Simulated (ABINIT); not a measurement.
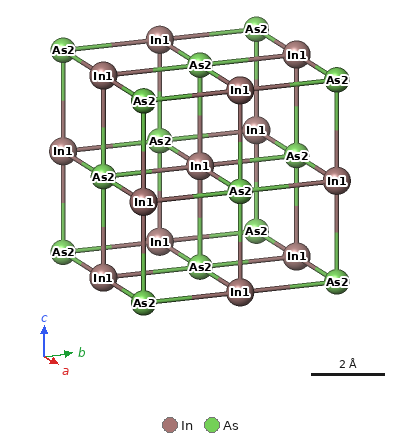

**Figure 1.** The structure (ball-and-stick view of the cell 4 times as large as that of the calculation, set on its symmetry axes, seen slightly off an axis; atoms are numbered from 1 in the order of the input).

**Optical-spectrum calculation, with input and output: InAs (part 1 of 2)**

- system: InAs (2 atoms in the cell)
- method: Kohn-Sham DFT of a periodic cell, PBE, PseudoDojo NC SR PBE v0.5 stringent, no spin polarisation (ABINIT 10.8.3)

The structure derives from a Materials Project entry.

Input:
```
# Datasets
ndtset 3

# Pseudopotentials
pp_dirpath "./"
pseudos "In.upf, As.upf"

# Structure
acell 4.0691223399 4.0691223399 4.0691223399 Angstrom
rprim
     0.0000000000     0.7071067812     0.7071067812
     0.7071067812     0.0000000000     0.7071067812
     0.7071067812     0.7071067812     0.0000000000
ntypat 2
znucl 49 33
natom 2
typat 1 2
xred
            1/2            1/2            1/2
            0.0            0.0            0.0

# Plane-wave basis
ecut 48.0

# k points
ngkpt 6 6 6
nshiftk 4
shiftk
     0.5000000000     0.5000000000     0.5000000000
     0.5000000000     0.0000000000     0.0000000000
     0.0000000000     0.5000000000     0.0000000000
     0.0000000000     0.0000000000     0.5000000000
istwfk *1

# Exchange and correlation
ixc 11

# Bands and occupations
occopt 3
tsmear 0.05 eV

# SCF cycle
nstep 80

# Output
iomode 3
prteig 0
prtebands 0

# Dataset 1: ground state
nband1 27
tolvrs1 1.0e-12
prtden1 1
prtwf1 0
kptopt1 1

# Dataset 2: empty bands at fixed density
iscf2 -3
getden2 1
nband2 38
nbdbuf2 4
tolwfr2 1.0e-12
nstep2 120
prtden2 0
kptopt2 1

# Dataset 3: wave functions and velocity matrix elements in the full zone
optdriver3 8
wfk_task3 "wfk_optics_fullbz"
getwfk3 2
nband3 34
kptopt3 1
prtevk3 1
inclvkb3 2
```

File optic.abi:
```
&FILES
 ddkfile_1 = 'runo_DS3_1_EVK.nc',
 ddkfile_2 = 'runo_DS3_2_EVK.nc',
 ddkfile_3 = 'runo_DS3_3_EVK.nc',
 wfkfile = 'runo_DS3_WFK.nc'
/
&PARAMETERS
 broadening = 0.007350,
 domega = 0.002,
 maxomega = 0.8,
 scissor = 0.000000,
 tolerance = 0.002
/
&COMPUTATIONS
 num_lin_comp = 1,
 lin_comp = 11,
 num_nonlin_comp = 0
/
```

Machine: 1 thread of Arm Neoverse V1, 24 GiB of memory available, shared host.

Run as:
```bash
abinit run.abi > log 2>&1
optic optic.abi > optic.log 2>&1
```

Log:
```
.Version 10.8.3 of ABINIT
 DATASET    1 : space group Fm -3 m (#225); Bravais cF (face-center cubic)
================================================================================
 Values of the parameters that define the memory need for DATASET  1.
     intxc =       0    ionmov =       0      iscf =       7    lmnmax =       6
     lnmax =       6     mgfft =      48  mpssoang =       3    mqgrid =    3001
     natom =       2  nloc_mem =       1    nspden =       1   nspinor =       1
    nsppol =       1      nsym =      48    n1xccc =    2501    ntypat =       2
    occopt =       3   xclevel =       2
       mpw =        5121          nfft =      110592          nkpt =          28
================================================================================
================================================================================

 DATASET    2 : space group Fm -3 m (#225); Bravais cF (face-center cubic)
================================================================================
 Values of the parameters that define the memory need for DATASET  2.
     intxc =       0    ionmov =       0      iscf =      -3    lmnmax =       6
     lnmax =       6     mgfft =      48  mpssoang =       3    mqgrid =    3001
     natom =       2  nloc_mem =       1    nspden =       1   nspinor =       1
    nsppol =       1      nsym =      48    n1xccc =    2501    ntypat =       2
    occopt =       3   xclevel =       2
       mpw =        5121          nfft =      110592          nkpt =          28
================================================================================
================================================================================

 DATASET    3 : space group Fm -3 m (#225); Bravais cF (face-center cubic)
================================================================================
 Values of the parameters that define the memory need for DATASET  3.
     intxc =       0    ionmov =       0      iscf =       7    lmnmax =       6
     lnmax =       6     mgfft =      48  mpssoang =       3    mqgrid =    3001
     natom =       2  nloc_mem =       1    nspden =       1   nspinor =       1
    nsppol =       1      nsym =      48    n1xccc =    2501    ntypat =       2
    occopt =       3   xclevel =       2
       mpw =        5121          nfft =      110592          nkpt =          28
================================================================================
================================================================================

--------------------------------------------------------------------------------
------------- Echo of variables that govern the present computation ------------
--------------------------------------------------------------------------------
 -outvars: echo values of preprocessed input variables --------
            acell      7.6895267952E+00  7.6895267952E+00  7.6895267952E+00 Bohr
              amu      1.14820000E+02  7.49215900E+01
             ecut      4.80000000E+01 Hartree
           getden1          0
           getden2          1
           getden3          0
           getwfk1          0
           getwfk2          0
           getwfk3          2
             iscf1          7
             iscf2         -3
             iscf3          7
              ixc          11
           jdtset        1    2    3
         kptrlatt        6   -6    6     -6    6    6     -6   -6    6
          kptrlen      6.52477985E+01
            natom           2
            nband1         27
            nband2         38
            nband3         34
           nbdbuf1          0
           nbdbuf2          4
           nbdbuf3          0
           ndtset           3
            ngfft          48      48      48
             nkpt          28
            nstep1         80
            nstep2        120
            nstep3         80
             nsym          48
           ntypat           2
           occopt           3
        optdriver1          0
        optdriver2          0
        optdriver3          8
           prtden1          1
           prtden2          0
           prtden3          1
        prtebands           0
           prteig           0
           prtevk1          0
           prtevk2          0
           prtevk3          1
            prtwf1          0
            prtwf2          1
            prtwf3          1
            rprim      0.0000000000E+00  7.0710678120E-01  7.0710678120E-01
                       7.0710678120E-01  0.0000000000E+00  7.0710678120E-01
                       7.0710678120E-01  7.0710678120E-01  0.0000000000E+00
           shiftk      5.00000000E-01  5.00000000E-01  5.00000000E-01
          spgroup         225
           tolvrs1     1.00000000E-12
           tolvrs2     0.00000000E+00
           tolvrs3     0.00000000E+00
           tolwfr1     0.00000000E+00
           tolwfr2     1.00000000E-12
           tolwfr3     0.00000000E+00
           tsmear      1.83746611E-03 Hartree
            typat      1  2
         wfk_task1          0
         wfk_task2          0
         wfk_task3          7
           xangst      2.8773040001E+00  2.8773040001E+00  2.8773040001E+00
                       0.0000000000E+00  0.0000000000E+00  0.0000000000E+00
            xcart      5.4373165411E+00  5.4373165411E+00  5.4373165411E+00
                       0.0000000000E+00  0.0000000000E+00  0.0000000000E+00
             xred      5.0000000000E-01  5.0000000000E-01  5.0000000000E-01
                       0.0000000000E+00  0.0000000000E+00  0.0000000000E+00
            znucl       49.00000   33.00000

================================================================================

 chkinp: Checking input parameters for consistency, jdtset=   1.

 chkinp: Checking input parameters for consistency, jdtset=   2.

 chkinp: Checking input parameters for consistency, jdtset=   3.

================================================================================
== DATASET  1 ==================================================================

--- !DatasetInfo
iteration_state: {dtset: 1, }
dimensions: {natom: 2, nkpt: 28, mband: 27, nsppol: 1, nspinor: 1, nspden: 1, mpw: 5121, }
cutoff_energies: {ecut:  48.0, pawecutdg:  -1.0, }
electrons: {nelect:   4.40000000E+01, charge:   0.00000000E+00, occopt:   3.00000000E+00, tsmear:   1.83746611E-03, }
meta: {optdriver: 0, ionmov: 0, optcell: 0, iscf: 7, paral_kgb: 0, }
...

 Exchange-correlation functional for the present dataset will be:
  GGA: Perdew-Burke-Ernzerhof functional - ixc=11
  J.P.Perdew, K.Burke, M.Ernzerhof, PRL 77, 3865 (1996)

 Real(R)+Recip(G) space primitive vectors, cartesian coordinates (Bohr,Bohr^-1):
 R(1)=  0.0000000  5.4373165  5.4373165  G(1)= -0.0919571  0.0919571  0.0919571
 R(2)=  5.4373165  0.0000000  5.4373165  G(2)=  0.0919571 -0.0919571  0.0919571
 R(3)=  5.4373165  5.4373165  0.0000000  G(3)=  0.0919571  0.0919571 -0.0919571
 Unit cell volume ucvol=  3.2150212E+02 bohr^3
 Angles (23,13,12)=  6.00000000E+01  6.00000000E+01  6.00000000E+01 degrees

 getcut: wavevector=  0.0000  0.0000  0.0000  ngfft=  48  48  48
         ecut(hartree)=     48.000   => boxcut(ratio)=   2.00150

--- Pseudopotential description ------------------------------------------------
- pspini: atom type   1  psp file is ./In.upf
  49.00000  21.00000  171031                  znucl, zion, pspdat
12 -101130 2 -1 1964                          pspcod,pspxc,lmax,lloc,mmax
     nproj     2     2     2

- pspini: atom type   2  psp file is ./As.upf
  33.00000  23.00000  171031                  znucl, zion, pspdat
12 -101130 2 -1 1358                          pspcod,pspxc,lmax,lloc,mmax
     nproj     2     2     2

   2.57604831E+03                                ecore*ucvol(ha*bohr**3)
--------------------------------------------------------------------------------

================================================================================

--- !BeginCycle
iteration_state: {dtset: 1, }
solver: {iscf: 7, nstep: 80, nline: 4, wfoptalg: 0, }
tolerances: {tolvrs: 1.00E-12, }
...

     iter   Etot(hartree)      deltaE(h)  residm     vres2
 ETOT  1  -503.01634605827    -5.030E+02 8.094E-01 2.359E+01
 ETOT  2  -504.69117879626    -1.675E+00 2.683E-02 7.560E+01
 ETOT  3  -504.69790361630    -6.725E-03 6.365E-04 2.997E+01
 ETOT  4  -504.70202044896    -4.117E-03 4.463E-04 1.137E+00
 ETOT  5  -504.70221432738    -1.939E-04 3.860E-05 2.312E-02
 ETOT  6  -504.70221879211    -4.465E-06 6.047E-05 3.866E-03
 ETOT  7  -504.70221907226    -2.801E-07 1.523E-05 9.409E-04
 ETOT  8  -504.70221919123    -1.190E-07 2.330E-05 1.056E-06
 ETOT  9  -504.70221919118     5.394E-11 8.426E-06 1.370E-06
 ETOT 10  -504.70221919133    -1.502E-10 9.492E-06 4.856E-10
 ETOT 11  -504.70221919133    -3.126E-12 4.839E-06 1.689E-12
 ETOT 12  -504.70221919135    -1.643E-11 3.937E-06 2.590E-14

 At SCF step   12       vres2   =  2.59E-14 < tolvrs=  1.00E-12 =>converged.

 Cartesian components of stress tensor (hartree/bohr^3)
  sigma(1 1)=  3.19488549E-05  sigma(3 2)=  0.00000000E+00
  sigma(2 2)=  3.19488549E-05  sigma(3 1)=  0.00000000E+00
  sigma(3 3)=  3.19488549E-05  sigma(2 1)=  0.00000000E+00

--- !ResultsGS
iteration_state: {dtset: 1, }
comment   : Summary of ground state results
lattice_vectors:
- [  0.0000000,   5.4373165,   5.4373165, ]
- [  5.4373165,   0.0000000,   5.4373165, ]
- [  5.4373165,   5.4373165,   0.0000000, ]
lattice_lengths: [   7.68953,    7.68953,    7.68953, ]
lattice_angles: [ 60.000,  60.000,  60.000, ] # degrees, (23, 13, 12)
lattice_volume:   3.2150212E+02
convergence: {deltae: -1.643E-11, res2:  2.590E-14, residm:  3.937E-06, diffor: null, }
etotal    :  -5.04702219E+02
entropy   :   0.00000000E+00
fermie    :   2.50158533E-01
cartesian_stress_tensor: # hartree/bohr^3
- [  3.19488549E-05,   0.00000000E+00,   0.00000000E+00, ]
- [  0.00000000E+00,   3.19488549E-05,   0.00000000E+00, ]
- [  0.00000000E+00,   0.00000000E+00,   3.19488549E-05, ]
pressure_GPa:  -9.3997E-01
xred      :
- [  5.0000E-01,   5.0000E-01,   5.0000E-01, In]
- [  0.0000E+00,   0.0000E+00,   0.0000E+00, As]
cartesian_forces: # hartree/bohr
- [  4.83609209E-32,   4.83609209E-32,  -4.83609209E-32, ]
- [ -4.83609209E-32,  -4.83609209E-32,   4.83609209E-32, ]
force_length_stats: {min:   8.37635721E-32, max:   8.37635721E-32, mean:   8.37635721E-32, }
...

 Integrated electronic density in atomic spheres:
```

Timing: the ABINIT run behind this (2 atoms in its input) took 8.4 min (wall time) on one thread of Arm Neoverse V1. The machine was shared, so the time is rough.
